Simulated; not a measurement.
SnH₃SeCl: single-point calculation

SnH₃SeCl, SMILES [Cl][SnH2][SeH], computed with RKS revPBE-D4/def2-TZVPP.

The geometry comes from this level: PBE0-D4/def2-TZVP.

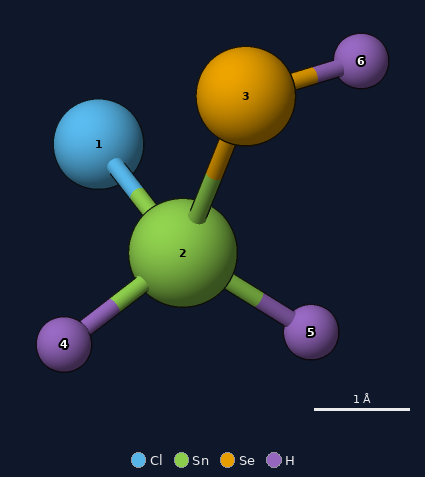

**Figure 1.** The structure as given in the input (ball-and-stick view, seen at a tilt; atoms are numbered from 1 in the order of the input). Sticks mark near contacts. Bond lengths as drawn: Cl–Sn 2.33 Å, H–Se 1.47 Å, H–Sn 1.70 Å and Se–Sn 2.51 Å.

**The input**
```yaml
crystal:
  periodic: [false, false, false]
  atoms:
    - {symbol: Cl, position_ang: [-2.327580, 0.223202, -0.538579]}
    - {symbol: Sn, position_ang: [-0.050404, -0.289189, -0.539968]}
    - {symbol: Se, position_ang: [0.816193, -0.253044, 1.818510]}
    - {symbol: H, position_ang: [0.085869, -1.877981, -1.124716]}
    - {symbol: H, position_ang: [0.678199, 0.917294, -1.489831]}
    - {symbol: H, position_ang: [0.839822, 1.215618, 1.828383]}
basis:
  gaussian: {orbitals: def2-TZVPP}
hamiltonian: {xc: {name: revPBE}, dispersion: d4}
output: {orbitals: {seedname: orbitals}}
```

Run on 2 CPU threads, shared host.

**Output**
```
Functional definition: revPBE
  name "revPBE"
  cite "Zhang & Yang, Phys. Rev. Lett. 80, 890 (1998) doi:10.1103/PhysRevLett.80.890"
  cite "Perdew, Burke & Ernzerhof, Phys. Rev. Lett. 77, 3865 (1996) doi:10.1103/PhysRevLett.77.3865"
  parameter kappa = 1.245
  parameter beta = 0.06672455060314922
  exchange = pbe_x(kappa = kappa, mu = beta*pi^2/3)
  correlation = pbe_c(beta = beta)
1246 factors; their error is unknown
mean field evaluation 1: about -83747.1252 eV, gradient 2.3e1 eV
mean field evaluation 2: about -83746.9521 eV, gradient 2.6e1 eV
mean field evaluation 4: about -83748.3779 eV, gradient 1.5e0 eV
mean field evaluation 8: about -83748.3857 eV, gradient 3.3e-2 eV
mean field evaluation 16: about -83748.3449 eV, gradient 8.4e-5 eV
mean field -83748.34486291 eV, -3077.6949070450 hartree, gradient 8.4e-5 eV, S^2 0.000000; 0 other end points of the search recorded, 0 dependent functions left out
reference -83748.34491703 eV, -3077.6949090339 hartree; 38, 38 occupied and 144, 144 virtual orbitals, 1246 factors
Total energy: -83748.70157796 eV, -3077.7080160812 hartree
```

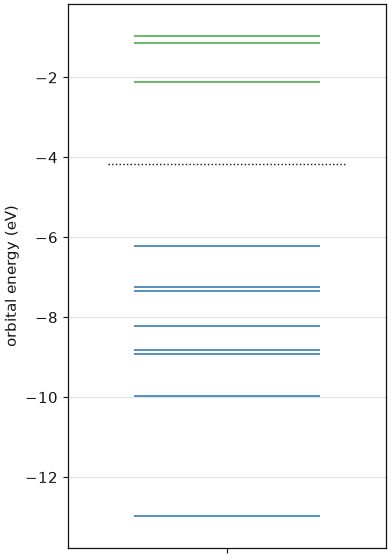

**Figure 2.** Orbital energies near the frontier; the dotted line parts filled from empty levels, and levels within 0.02 eV of each other stand side by side. Highest filled −6.21 eV, lowest empty −2.13 eV, 4.08 eV apart.

**Key numbers**

| quantity | value |
| --- | --- |
| outcome | converged |
| total energy | −83748.7016 eV |
| mean-field energy | −83748.3449 eV |
| dispersion energy | −0.3567 eV |
| SCF solution under orbital rotations | stable |
| HOMO | −6.21 eV |
| LUMO | −2.13 eV |
| wall time | 1.8 s (CPU time 3.2 s) |
| peak memory | 0.24 GiB |
